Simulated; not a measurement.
## Run report: BPH2OF2, molecular dynamics

The run: molecular dynamics of BPH2OF2. Method and program: RKS revPBE-d3bjatm/def2-SVP.

The geometry comes from this level: PBE0-D4/def2-TZVP. Figures and captions count atoms from 1; the log counts them from 0 in places.

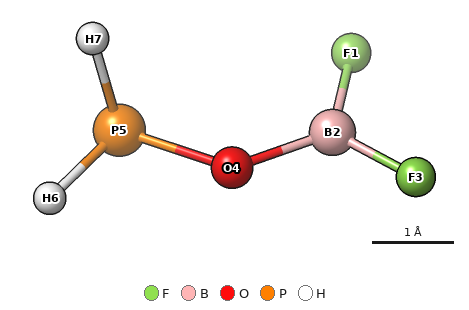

*The structure as given in the input (ball-and-stick view, seen at a tilt; atoms are numbered from 1 in the order of the input).*

## Input
```yaml
crystal:
  periodic: [false, false, false]
  atoms:
    - {symbol: F, position_ang: [1.079635, -1.681351, -0.017411]}
    - {symbol: B, position_ang: [0.106616, -1.109098, 0.676669]}
    - {symbol: F, position_ang: [-0.301094, -1.701836, 1.780770]}
    - {symbol: O, position_ang: [-0.460543, 0.050351, 0.299412]}
    - {symbol: P, position_ang: [-0.189552, 0.840628, -1.148272]}
    - {symbol: H, position_ang: [-1.098781, 1.899205, -0.886726]}
    - {symbol: H, position_ang: [0.925120, 1.634003, -0.750041]}
basis:
  gaussian: {orbitals: def2-SVP}
hamiltonian: {xc: {name: revPBE}, dispersion: d3bjatm}
md: {timestep: 0.5 fs, n_steps: 20, ensemble: nvt_langevin, temperature: 1000, initial_velocities: maxwell_boltzmann, friction: 0.01, seed: 301}
```

Hardware: 2 threads of Arm Neoverse V2, 23 GiB of memory available, shared host.

Launched with:
```bash
dft run in.yaml --threads 2 --pin off --events-out ev --progress --plain --max-ram 4352MiB
```

## What the program printed
```
Functional definition: revPBE
  name "revPBE"
  cite "Zhang & Yang, Phys. Rev. Lett. 80, 890 (1998) doi:10.1103/PhysRevLett.80.890"
  cite "Perdew, Burke & Ernzerhof, Phys. Rev. Lett. 77, 3865 (1996) doi:10.1103/PhysRevLett.77.3865"
  parameter kappa = 1.245
  parameter beta = 0.06672455060314922
  exchange = pbe_x(kappa = kappa, mu = beta*pi^2/3)
  correlation = pbe_c(beta = beta)
916 factors; their error is unknown
mean field evaluation 1: about -17464.0132 eV, gradient 5.5e1 eV
mean field evaluation 2: about -17447.7587 eV, gradient 1.1e2 eV
mean field evaluation 4: about -17468.9354 eV, gradient 6.3e0 eV
mean field evaluation 8: about -17468.9972 eV, gradient 7.3e-2 eV
mean field evaluation 16: about -17468.9636 eV, gradient 1.5e-5 eV
mean field -17468.96363037 eV, -641.9725725273 hartree, gradient 1.5e-5 eV, S^2 0.000000; 0 other end points of the search recorded, 0 dependent functions left out
the calculation of the forces begins
reference -17468.96366709 eV, -641.9725738769 hartree; 24, 24 occupied and 60, 60 virtual orbitals, 916 factors
md step     0: t =     0.00 fs  T =   857.1 K  F+E_penalty+E_count = -17469.26063773 eV  E_kin = 0.775560 eV  (26 SCF iters)
these checks for a lower state are left out or cut short: starts, cluster_reference, orbital_swaps, neighbouring_geometries, increment
916 factors; their error is unknown
mean field -17468.95761844 eV, -641.9723515928 hartree, gradient 3.5e-5 eV, S^2 0.000000; 0 other end points of the search recorded, 0 dependent functions left out
[... from here on the field's lines of each further geometry are left out, up to the last ...]
md step     1: t =     0.50 fs  T =   802.6 K  F+E_penalty+E_count = -17469.25462150 eV  E_kin = 0.726173 eV  (26 SCF iters, 3 dispersion substeps)
md step     2: t =     1.00 fs  T =   839.2 K  F+E_penalty+E_count = -17469.24472087 eV  E_kin = 0.759333 eV  (27 SCF iters, 3 dispersion substeps)
md step     3: t =     1.50 fs  T =   786.1 K  F+E_penalty+E_count = -17469.23174543 eV  E_kin = 0.711265 eV  (26 SCF iters, 3 dispersion substeps)
md step     4: t =     2.00 fs  T =   764.3 K  F+E_penalty+E_count = -17469.21692090 eV  E_kin = 0.691585 eV  (26 SCF iters, 3 dispersion substeps)
md step     5: t =     2.50 fs  T =   802.0 K  F+E_penalty+E_count = -17469.20124430 eV  E_kin = 0.725706 eV  (26 SCF iters, 3 dispersion substeps)
md step     6: t =     3.00 fs  T =   811.7 K  F+E_penalty+E_count = -17469.18394352 eV  E_kin = 0.734466 eV  (26 SCF iters, 3 dispersion substeps)
md step     7: t =     3.50 fs  T =   821.2 K  F+E_penalty+E_count = -17469.16551078 eV  E_kin = 0.743060 eV  (25 SCF iters, 3 dispersion substeps)
md step     8: t =     4.00 fs  T =   759.2 K  F+E_penalty+E_count = -17469.14414364 eV  E_kin = 0.686917 eV  (26 SCF iters, 3 dispersion substeps)
md step     9: t =     4.50 fs  T =   707.9 K  F+E_penalty+E_count = -17469.12071521 eV  E_kin = 0.640541 eV  (26 SCF iters, 3 dispersion substeps)
md step    10: t =     5.00 fs  T =   639.9 K  F+E_penalty+E_count = -17469.09964315 eV  E_kin = 0.578976 eV  (25 SCF iters, 3 dispersion substeps)
md step    11: t =     5.50 fs  T =   604.8 K  F+E_penalty+E_count = -17469.08219920 eV  E_kin = 0.547193 eV  (26 SCF iters, 3 dispersion substeps)
md step    12: t =     6.00 fs  T =   667.8 K  F+E_penalty+E_count = -17469.06911357 eV  E_kin = 0.604250 eV  (26 SCF iters, 3 dispersion substeps)
md step    13: t =     6.50 fs  T =   652.6 K  F+E_penalty+E_count = -17469.05936729 eV  E_kin = 0.590497 eV  (26 SCF iters, 3 dispersion substeps)
md step    14: t =     7.00 fs  T =   585.3 K  F+E_penalty+E_count = -17469.05209501 eV  E_kin = 0.529614 eV  (26 SCF iters, 3 dispersion substeps)
md step    15: t =     7.50 fs  T =   586.2 K  F+E_penalty+E_count = -17469.04851838 eV  E_kin = 0.530415 eV  (26 SCF iters, 3 dispersion substeps)
md step    16: t =     8.00 fs  T =   583.1 K  F+E_penalty+E_count = -17469.04761059 eV  E_kin = 0.527611 eV  (26 SCF iters, 3 dispersion substeps)
md step    17: t =     8.50 fs  T =   643.0 K  F+E_penalty+E_count = -17469.04680957 eV  E_kin = 0.581782 eV  (26 SCF iters, 3 dispersion substeps)
md step    18: t =     9.00 fs  T =   623.5 K  F+E_penalty+E_count = -17469.04525995 eV  E_kin = 0.564143 eV  (26 SCF iters, 3 dispersion substeps)
md step    19: t =     9.50 fs  T =   615.2 K  F+E_penalty+E_count = -17469.04291539 eV  E_kin = 0.556626 eV  (26 SCF iters, 3 dispersion substeps)
the calculation of the forces begins
reference -17468.74930113 eV, -641.9646960728 hartree; 24, 24 occupied and 60, 60 virtual orbitals, 916 factors
916 factors; their error is unknown
mean field evaluation 128: about -17468.7827 eV, gradient 3.8e-2 eV
mean field -17468.74926495 eV, -641.9646947433 hartree, gradient 4.1e-5 eV, S^2 0.000000; 1 other end points of the search recorded, 0 dependent functions left out
the calculation of the forces begins
reference -17468.74930113 eV, -641.9646960728 hartree; 24, 24 occupied and 60, 60 virtual orbitals, 916 factors
md step    20: t =    10.00 fs  T =   588.2 K  F+E_penalty+E_count = -17469.04111626 eV  E_kin = 0.532228 eV  (27 SCF iters, 3 dispersion substeps)
```

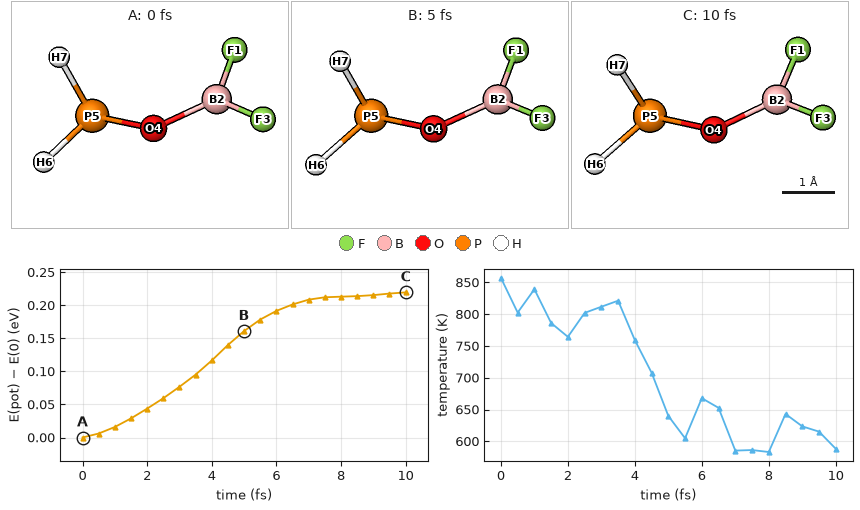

*Frames of the molecular dynamics (ball-and-stick, seen at a tilt) above the curves, on which the letters mark them.*

The trajectory kept here has 21 frames over 10 fs. The temperature starts at 857 K, ranges from 583 to 857 K and averages 617 K over the second half. The potential energy ends 0.220 eV above its first value. After an unweighted best fit of the last frame on the first, the root-mean-square displacement is 0.16 Å, and H6 has moved furthest (0.26 Å).

```
Total energy: -17469.04115244 eV, -641.9754214108 hartree
Atom 0 at     1.163275    -1.662541     0.031345 Å, force     0.275082     0.211074    -0.741177 eV/Å
Atom 1 at     0.138795    -1.093825     0.671964 Å, force     0.397048     0.090706    -0.319040 eV/Å
Atom 2 at    -0.200133    -1.689770     1.783530 Å, force    -0.660664    -0.662395     1.492841 eV/Å
Atom 3 at    -0.517943     0.035924     0.331988 Å, force    -0.741165     0.632878    -1.091117 eV/Å
Atom 4 at    -0.261572     0.855330    -1.201348 Å, force     1.294070     0.449747     1.102034 eV/Å
Atom 5 at    -1.269651     1.901445    -1.233208 Å, force    -0.313251    -0.402984     0.518576 eV/Å
Atom 6 at     0.633838     1.810448    -0.480535 Å, force    -0.251120    -0.319027    -0.962117 eV/Å
Dipole moment:    -0.075413     0.393723    -0.283573 e Å
```

## Trajectory as extended XYZ (Å, eV, eV/Å), 21 frames, from step=0 to step=20
```
7
Properties=species:S:1:pos:R:3:forces:R:3 step=0 time_fs=0.0 energy=-17469.26064 temperature=857.1
F     1.0796   -1.6814   -0.0174    0.6324  -0.3438  -0.4733
B     0.1066   -1.1091    0.6767    0.0364  -0.0326  -0.0309
F    -0.3011   -1.7018    1.7808   -0.3047  -0.3705   0.7503
O    -0.4605    0.0504    0.2994   -0.5427   0.1562   0.7552
P    -0.1896    0.8406   -1.1483    0.0841  -0.0877  -1.1837
H    -1.0988    1.8992   -0.8867   -0.2658   0.3789   0.0631
H     0.9251    1.6340   -0.7500    0.3603   0.2994   0.1193
7
Properties=species:S:1:pos:R:3:forces:R:3 step=1 time_fs=0.5 energy=-17469.25462 temperature=802.6
F     1.0829   -1.6791   -0.0139    0.7001  -0.3791  -0.5475
B     0.1076   -1.1115    0.6770    0.0299   0.1928  -0.1838
F    -0.2950   -1.7009    1.7782   -0.3954  -0.4910   0.9694
O    -0.4626    0.0493    0.3013   -0.5759   0.1431   0.6815
P    -0.1934    0.8402   -1.1495    0.0340  -0.1496  -1.1243
H    -1.1061    1.9045   -0.9092   -0.2704   0.3009   0.0978
H     0.9030    1.6364   -0.7300    0.4777   0.3828   0.1069
7
Properties=species:S:1:pos:R:3:forces:R:3 step=2 time_fs=1.0 energy=-17469.24472 temperature=839.2
F     1.0859   -1.6767   -0.0098    0.7880  -0.4211  -0.6373
B     0.1090   -1.1134    0.6775    0.0061   0.4112  -0.3185
F    -0.2882   -1.7000    1.7761   -0.4866  -0.6036   1.1858
O    -0.4646    0.0485    0.3031   -0.6105   0.1311   0.6097
P    -0.1970    0.8400   -1.1507   -0.0044  -0.1644  -1.0524
H    -1.1142    1.9108   -0.9311   -0.2479   0.2014   0.1274
H     0.8837    1.6389   -0.7099    0.5553   0.4454   0.0852
7
Properties=species:S:1:pos:R:3:forces:R:3 step=3 time_fs=1.5 energy=-17469.23175 temperature=786.1
F     1.0889   -1.6743   -0.0056    0.8764  -0.4604  -0.7258
B     0.1107   -1.1149    0.6782   -0.0192   0.6169  -0.4530
F    -0.2812   -1.6991    1.7743   -0.5754  -0.7112   1.4000
O    -0.4664    0.0477    0.3048   -0.6429   0.1172   0.5404
P    -0.2004    0.8399   -1.1521   -0.0434  -0.1390  -0.9688
H    -1.1245    1.9168   -0.9521   -0.2001   0.0830   0.1502
H     0.8655    1.6422   -0.6901    0.6047   0.4934   0.0570
7
Properties=species:S:1:pos:R:3:forces:R:3 step=4 time_fs=2.0 energy=-17469.21692 temperature=764.3
F     1.0918   -1.6725   -0.0015    0.9538  -0.4923  -0.8047
B     0.1125   -1.1164    0.6793   -0.0446   0.8277  -0.6025
F    -0.2744   -1.6981    1.7730   -0.6614  -0.8154   1.6117
O    -0.4683    0.0471    0.3063   -0.6635   0.0833   0.4773
P    -0.2037    0.8399   -1.1538   -0.0797  -0.0671  -0.8663
H    -1.1370    1.9232   -0.9722   -0.1237  -0.0572   0.1670
H     0.8486    1.6465   -0.6705    0.6192   0.5209   0.0175
7
Properties=species:S:1:pos:R:3:forces:R:3 step=5 time_fs=2.5 energy=-17469.20124 temperature=802.0
F     1.0945   -1.6712    0.0028    1.0284  -0.5204  -0.8821
B     0.1141   -1.1180    0.6805   -0.0757   1.0303  -0.7425
F    -0.2679   -1.6970    1.7722   -0.7420  -0.9124   1.8122
O    -0.4707    0.0464    0.3078   -0.6753   0.0543   0.4008
P    -0.2071    0.8403   -1.1559   -0.0726   0.0495  -0.7282
H    -1.1502    1.9302   -0.9925   -0.0404  -0.2040   0.1845
H     0.8332    1.6540   -0.6506    0.5775   0.5029  -0.0449
7
Properties=species:S:1:pos:R:3:forces:R:3 step=6 time_fs=3.0 energy=-17469.18394 temperature=811.7
F     1.0972   -1.6701    0.0072    1.1000  -0.5451  -0.9570
B     0.1158   -1.1193    0.6815   -0.1118   1.2003  -0.8517
F    -0.2618   -1.6960    1.7718   -0.8105  -0.9942   1.9852
O    -0.4732    0.0454    0.3093   -0.6900   0.0429   0.3100
P    -0.2107    0.8407   -1.1584   -0.0123   0.2047  -0.5579
H    -1.1634    1.9375   -1.0138    0.0410  -0.3491   0.2070
H     0.8191    1.6641   -0.6294    0.4835   0.4405  -0.1355
7
Properties=species:S:1:pos:R:3:forces:R:3 step=7 time_fs=3.5 energy=-17469.16551 temperature=821.2
F     1.1002   -1.6691    0.0115    1.1487  -0.5550  -1.0172
B     0.1173   -1.1198    0.6823   -0.1339   1.3216  -0.9320
F    -0.2559   -1.6948    1.7720   -0.8650  -1.0548   2.1203
O    -0.4759    0.0447    0.3109   -0.7086   0.0387   0.2131
P    -0.2144    0.8412   -1.1613    0.0989   0.3918  -0.3591
H    -1.1774    1.9439   -1.0349    0.1228  -0.4818   0.2328
H     0.8080    1.6748   -0.6072    0.3370   0.3395  -0.2580
7
Properties=species:S:1:pos:R:3:forces:R:3 step=8 time_fs=4.0 energy=-17469.14414 temperature=759.2
F     1.1035   -1.6680    0.0153    1.1716  -0.5488  -1.0596
B     0.1187   -1.1197    0.6831   -0.1392   1.4194  -1.0148
F    -0.2502   -1.6934    1.7721   -0.9130  -1.1090   2.2427
O    -0.4787    0.0446    0.3126   -0.7190   0.0277   0.1170
P    -0.2183    0.8417   -1.1644    0.2205   0.5892  -0.1484
H    -1.1919    1.9491   -1.0546    0.2026  -0.6017   0.2562
H     0.7982    1.6865   -0.5852    0.1765   0.2233  -0.3932
7
Properties=species:S:1:pos:R:3:forces:R:3 step=9 time_fs=4.5 energy=-17469.12072 temperature=707.9
F     1.1069   -1.6671    0.0182    1.1733  -0.5298  -1.0850
B     0.1204   -1.1190    0.6837   -0.1347   1.4797  -1.0848
F    -0.2448   -1.6918    1.7724   -0.9478  -1.1516   2.3405
O    -0.4817    0.0444    0.3144   -0.7241   0.0278   0.0173
P    -0.2221    0.8423   -1.1676    0.2948   0.7483   0.0406
H    -1.2070    1.9534   -1.0731    0.2839  -0.7118   0.2788
H     0.7877    1.6963   -0.5659    0.0545   0.1374  -0.5073
7
Properties=species:S:1:pos:R:3:forces:R:3 step=10 time_fs=5.0 energy=-17469.09964 temperature=639.9
F     1.1104   -1.6665    0.0209    1.1562  -0.5004  -1.0956
B     0.1220   -1.1180    0.6841   -0.1243   1.4907  -1.1156
F    -0.2401   -1.6905    1.7733   -0.9638  -1.1702   2.3897
O    -0.4846    0.0440    0.3163   -0.7253   0.0478  -0.0914
P    -0.2260    0.8430   -1.1711    0.3286   0.8550   0.2052
H    -1.2219    1.9562   -1.0905    0.3562  -0.8042   0.3013
H     0.7765    1.7043   -0.5506   -0.0275   0.0814  -0.5936
7
Properties=species:S:1:pos:R:3:forces:R:3 step=11 time_fs=5.5 energy=-17469.08220 temperature=604.8
F     1.1143   -1.6662    0.0235    1.1266  -0.4654  -1.0955
B     0.1236   -1.1169    0.6844   -0.1053   1.4695  -1.1248
F    -0.2358   -1.6896    1.7743   -0.9691  -1.1745   2.4089
O    -0.4873    0.0431    0.3180   -0.7289   0.0819  -0.2016
P    -0.2298    0.8438   -1.1748    0.3676   0.9113   0.3522
H    -1.2342    1.9568   -1.1068    0.3928  -0.8607   0.3247
H     0.7640    1.7123   -0.5377   -0.0836   0.0379  -0.6639
7
Properties=species:S:1:pos:R:3:forces:R:3 step=12 time_fs=6.0 energy=-17469.06911 temperature=667.8
F     1.1186   -1.6661    0.0257    1.0898  -0.4246  -1.0913
B     0.1256   -1.1157    0.6842   -0.0847   1.4258  -1.1148
F    -0.2314   -1.6888    1.7751   -0.9672  -1.1691   2.4091
O    -0.4899    0.0421    0.3196   -0.7312   0.1213  -0.3104
P    -0.2337    0.8448   -1.1784    0.4418   0.9270   0.4878
H    -1.2443    1.9537   -1.1223    0.3860  -0.8719   0.3499
H     0.7505    1.7219   -0.5257   -0.1344  -0.0085  -0.7303
7
Properties=species:S:1:pos:R:3:forces:R:3 step=13 time_fs=6.5 energy=-17469.05937 temperature=652.6
F     1.1238   -1.6660    0.0275    1.0140  -0.3602  -1.0613
B     0.1275   -1.1139    0.6840   -0.0256   1.3354  -1.1068
F    -0.2269   -1.6883    1.7758   -0.9587  -1.1541   2.3903
O    -0.4928    0.0410    0.3211   -0.7351   0.1773  -0.4227
P    -0.2374    0.8460   -1.1821    0.5309   0.9313   0.6193
H    -1.2522    1.9497   -1.1373    0.3574  -0.8661   0.3744
H     0.7366    1.7330   -0.5148   -0.1829  -0.0636  -0.7932
7
Properties=species:S:1:pos:R:3:forces:R:3 step=14 time_fs=7.0 energy=-17469.05209 temperature=585.3
F     1.1292   -1.6658    0.0289    0.9080  -0.2787  -1.0104
B     0.1289   -1.1115    0.6838    0.0699   1.2052  -1.1059
F    -0.2228   -1.6878    1.7766   -0.9468  -1.1344   2.3619
O    -0.4959    0.0397    0.3226   -0.7451   0.2522  -0.5356
P    -0.2408    0.8473   -1.1856    0.6226   0.9178   0.7396
H    -1.2581    1.9453   -1.1515    0.3115  -0.8458   0.3972
H     0.7227    1.7443   -0.5053   -0.2203  -0.1164  -0.8468
7
Properties=species:S:1:pos:R:3:forces:R:3 step=15 time_fs=7.5 energy=-17469.04852 temperature=586.2
F     1.1344   -1.6654    0.0298    0.8099  -0.2019  -0.9656
B     0.1305   -1.1090    0.6831    0.1526   1.0690  -1.0786
F    -0.2187   -1.6874    1.7771   -0.9288  -1.1078   2.3174
O    -0.4990    0.0386    0.3242   -0.7543   0.3255  -0.6423
P    -0.2444    0.8485   -1.1887    0.7232   0.8576   0.8338
H    -1.2624    1.9379   -1.1646    0.2340  -0.7909   0.4192
H     0.7079    1.7544   -0.4977   -0.2367  -0.1514  -0.8840
7
Properties=species:S:1:pos:R:3:forces:R:3 step=16 time_fs=8.0 energy=-17469.04761 temperature=583.1
F     1.1401   -1.6647    0.0306    0.7166  -0.1279  -0.9253
B     0.1323   -1.1066    0.6818    0.2109   0.9233  -1.0035
F    -0.2148   -1.6872    1.7777   -0.8968  -1.0636   2.2333
O    -0.5025    0.0375    0.3260   -0.7562   0.3884  -0.7436
P    -0.2477    0.8496   -1.1915    0.8197   0.7724   0.9059
H    -1.2651    1.9297   -1.1773    0.1395  -0.7211   0.4392
H     0.6923    1.7635   -0.4915   -0.2337  -0.1715  -0.9061
7
Properties=species:S:1:pos:R:3:forces:R:3 step=17 time_fs=8.5 energy=-17469.04681 temperature=643.0
F     1.1460   -1.6639    0.0311    0.6238  -0.0525  -0.8877
B     0.1344   -1.1038    0.6798    0.2419   0.7568  -0.8671
F    -0.2109   -1.6876    1.7787   -0.8469  -0.9873   2.0891
O    -0.5065    0.0368    0.3276   -0.7494   0.4376  -0.8363
P    -0.2509    0.8508   -1.1941    0.9289   0.6919   0.9691
H    -1.2661    1.9225   -1.1913    0.0319  -0.6476   0.4600
H     0.6765    1.7738   -0.4856   -0.2303  -0.1990  -0.9271
7
Properties=species:S:1:pos:R:3:forces:R:3 step=18 time_fs=9.0 energy=-17469.04526 temperature=623.5
F     1.1520   -1.6633    0.0314    0.5175   0.0318  -0.8433
B     0.1363   -1.1006    0.6774    0.2769   0.5542  -0.6949
F    -0.2072   -1.6883    1.7800   -0.7861  -0.8861   1.9029
O    -0.5104    0.0364    0.3291   -0.7443   0.4927  -0.9216
P    -0.2542    0.8522   -1.1966    1.0615   0.6083   1.0191
H    -1.2655    1.9159   -1.2066   -0.0939  -0.5632   0.4833
H     0.6610    1.7858   -0.4815   -0.2317  -0.2376  -0.9455
7
Properties=species:S:1:pos:R:3:forces:R:3 step=19 time_fs=9.5 energy=-17469.04292 temperature=615.2
F     1.1578   -1.6628    0.0315    0.3963   0.1220  -0.7919
B     0.1377   -1.0971    0.6747    0.3364   0.3209  -0.5075
F    -0.2036   -1.6889    1.7817   -0.7227  -0.7757   1.6997
O    -0.5142    0.0361    0.3305   -0.7459   0.5652  -1.0090
P    -0.2577    0.8536   -1.1990    1.1916   0.5295   1.0650
H    -1.2661    1.9091   -1.2207   -0.2137  -0.4789   0.5033
H     0.6470    1.7985   -0.4799   -0.2420  -0.2831  -0.9596
7
Properties=species:S:1:pos:R:3:forces:R:3 step=20 time_fs=10.0 energy=-17469.04112 temperature=588.2
F     1.1633   -1.6625    0.0313    0.2751   0.2111  -0.7412
B     0.1388   -1.0938    0.6720    0.3970   0.0907  -0.3190
F    -0.2001   -1.6898    1.7835   -0.6607  -0.6624   1.4928
O    -0.5179    0.0359    0.3320   -0.7412   0.6329  -1.0911
P    -0.2616    0.8553   -1.2013    1.2941   0.4497   1.1020
H    -1.2697    1.9014   -1.2332   -0.3133  -0.4030   0.5186
H     0.6338    1.8104   -0.4805   -0.2511  -0.3190  -0.9621
```

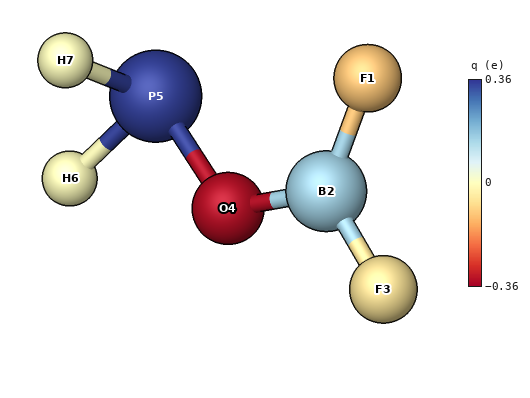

*Mulliken charges, as the colour of each atom (ball-and-stick view, seen at a tilt; atoms are numbered from 1 in the order of the input).*

By element: F −0.10 to −0.06, B +0.15, O −0.33, P +0.35 and H 0.00 e.

## Summary

| quantity | value |
| --- | --- |
| outcome | finished |
| mean temperature over the second half | 617 K |
| trajectory | 20 steps, 10 fs |
| ensemble | nvt_langevin |
| temperature in the input | 1000 K |
| time step | 0.5 fs |
| potential energy (last step) | −17469.0412 eV |
| mean-field energy (last step) | −17468.7493 eV |
| dispersion energy (last step) | −0.2919 eV |
| SCF solution under orbital rotations (last step) | stable |
| largest force (length of the vector) (last step) | 1.762 eV/Å |
| dipole moment (last step) | 2.36 D |
| wall time | 19 s (CPU time 35 s) |
| peak memory | 0.37 GiB |

## Notes

So short a trajectory is not equilibrated. The logged temperature at the start can lie below the typed one, since it is counted over all degrees of freedom. The temperature stays far from the 1000 K of the thermostat over the second half: the run isn't equilibrated.
